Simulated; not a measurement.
**Single-point calculation of CH₇AlO₃**

The run: single-point calculation of CH₇AlO₃. Method and program: RKS PBE0-D4/def2-TZVPP.

The geometry is the reactant side of a reaction. The reaction was set up to form Al1–O6 and H2–H5 and to break Al1–H2 and H5–O6 (atoms counted from 1 in the order of the input); sticks are drawn by distance alone. The geometry comes from this level: PBE0-D4/def2-TZVP.

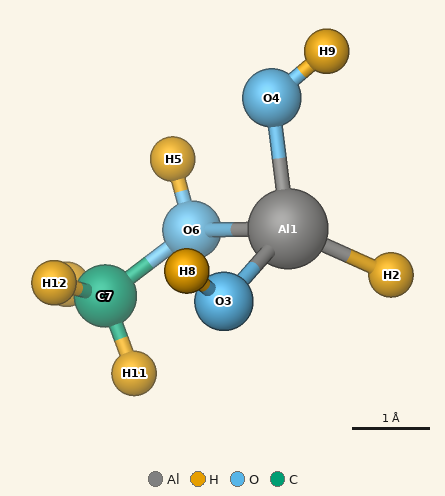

**Figure 1.** The structure (ball-and-stick view, seen at a tilt; atoms are numbered from 1 in the order of the input). Sticks mark near contacts.

**Key numbers**

| quantity | value |
| --- | --- |
| outcome | converged |
| total energy | −13885.2100 eV |
| mean-field energy | −13885.0363 eV |
| dispersion energy | −0.1738 eV |
| SCF solution under orbital rotations | stable |
| HOMO | −7.77 eV |
| LUMO | 0.39 eV |
| hardware | 8 threads of Intel Xeon @ 2.50GHz, 31 GiB of memory available, shared host |
| wall time | 1.6 s (CPU time 10 s) |
| peak memory | 0.66 GiB |

**Input**
```yaml
crystal:
  periodic: [false, false, false]
  atoms:
    - {symbol: Al, position_ang: [-0.812949, -0.407650, 0.894431]}
    - {symbol: H, position_ang: [-0.431997, -0.751523, 2.392057]}
    - {symbol: O, position_ang: [-0.829479, -1.728234, -0.203876]}
    - {symbol: O, position_ang: [-1.859550, 0.933821, 0.552484]}
    - {symbol: H, position_ang: [0.194541, 1.451837, -0.112339]}
    - {symbol: O, position_ang: [0.672372, 0.662760, 0.181893]}
    - {symbol: C, position_ang: [1.589862, 0.190322, -0.810600]}
    - {symbol: H, position_ang: [-1.459505, -1.772329, -0.920102]}
    - {symbol: H, position_ang: [-2.532315, 1.241424, 1.155015]}
    - {symbol: H, position_ang: [2.343468, 0.955691, -0.998246]}
    - {symbol: H, position_ang: [2.060958, -0.700424, -0.402693]}
    - {symbol: H, position_ang: [1.064595, -0.075794, -1.728024]}
basis:
  gaussian: {orbitals: def2-TZVPP}
hamiltonian: {xc: pbe0, dispersion: d4}
output: {orbitals: {seedname: orbitals}}
```

Launch command:
```bash
dft run in.yaml --threads 8 --pin off --events-out ev --progress --plain --max-ram 19148MiB
```

**Output**
```
Functional definition: PBE0
  name "PBE0"
  cite "Adamo & Barone, J. Chem. Phys. 110, 6158 (1999) doi:10.1063/1.478522"
  cite "Perdew, Burke & Ernzerhof, Phys. Rev. Lett. 77, 3865 (1996) doi:10.1103/PhysRevLett.77.3865"
  parent pbe
  parameter a = 0.25
  parameter kappa = 0.804
  parameter beta = 0.06672455060314922
  exchange = (1 - a)*pbe_x(kappa = kappa, mu = beta*pi^2/3) + a*exact_x
  correlation = pbe_c(beta = beta)
1346 factors; their error is unknown
mean field evaluation 1: about -13872.2785 eV, gradient 8.8e1 eV
mean field evaluation 2: about -13851.2654 eV, gradient 1.4e2 eV
mean field evaluation 4: about -13884.9513 eV, gradient 6.2e0 eV
mean field evaluation 8: about -13885.0361 eV, gradient 4.0e-1 eV
mean field evaluation 16: about -13885.0362 eV, gradient 3.5e-5 eV
mean field -13885.03622522 eV, -510.2656696612 hartree, gradient 3.5e-5 eV, S^2 0.000000; 0 other end points of the search recorded, 0 dependent functions left out
reference -13885.03626124 eV, -510.2656709850 hartree; 25, 25 occupied and 239, 239 virtual orbitals, 1346 factors
Total energy: -13885.21003095 eV, -510.2720569041 hartree
```

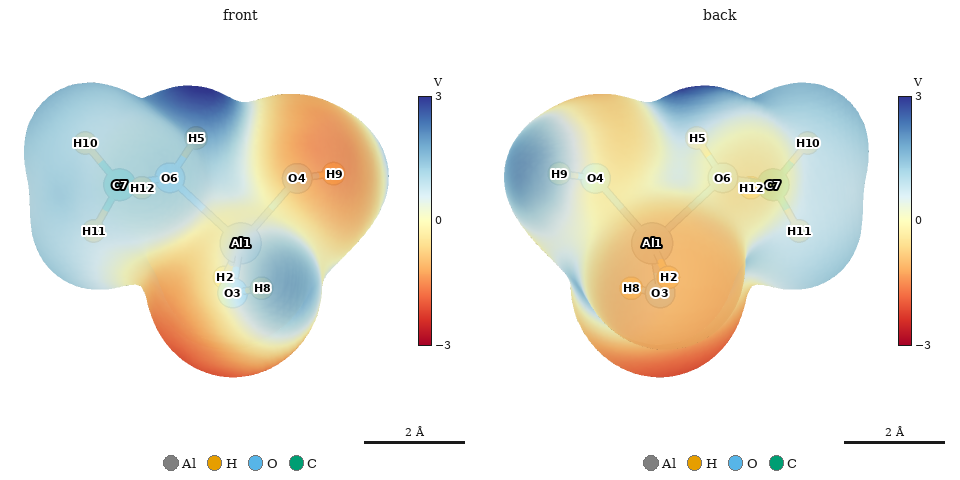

**Figure 2.** The molecular electrostatic potential painted on the density surface at 0.002 e/bohr³, seen at a tilt and from behind; red is negative and blue positive.

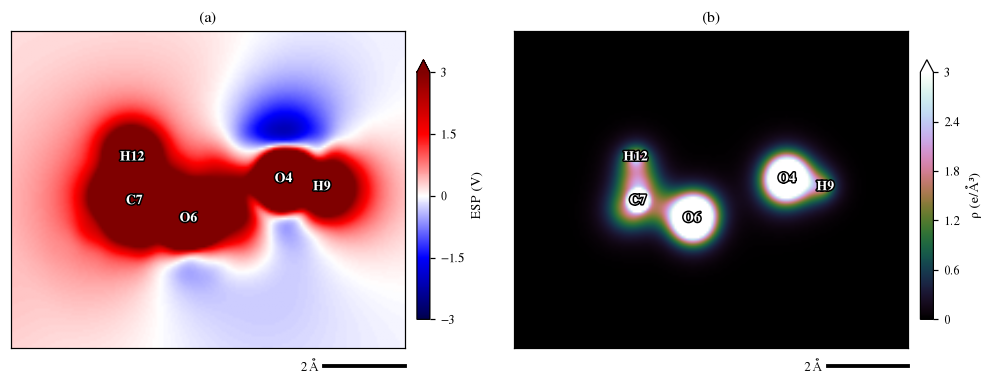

**Figure 3.** (a) molecular electrostatic potential; (b) total electron density on the plane of atoms O6, C7 and H12. Atoms in the plane: O, C and H. C–O (1.43 Å): ρ is about 1.9 e/Å³ halfway, with its minimum of 1.6 e/Å³ about 0.5 Å from C. C–H (1.09 Å): ρ at the midpoint is about 2.1 e/Å³.

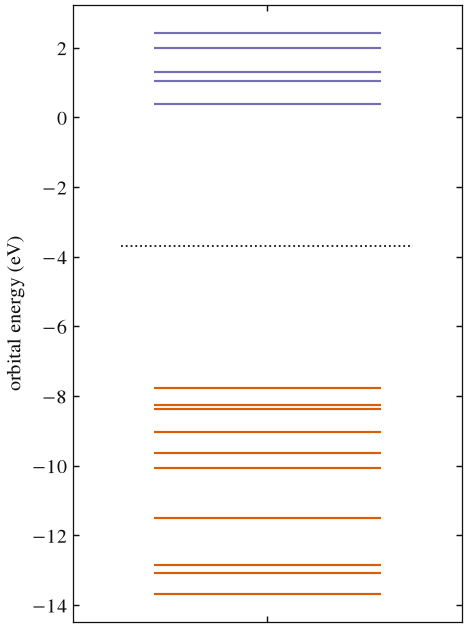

**Figure 4.** Orbital energies near the frontier; the dotted line parts filled from empty levels, and levels within 0.02 eV of each other stand side by side. Highest filled −7.77 eV, lowest empty 0.39 eV, 8.16 eV apart.
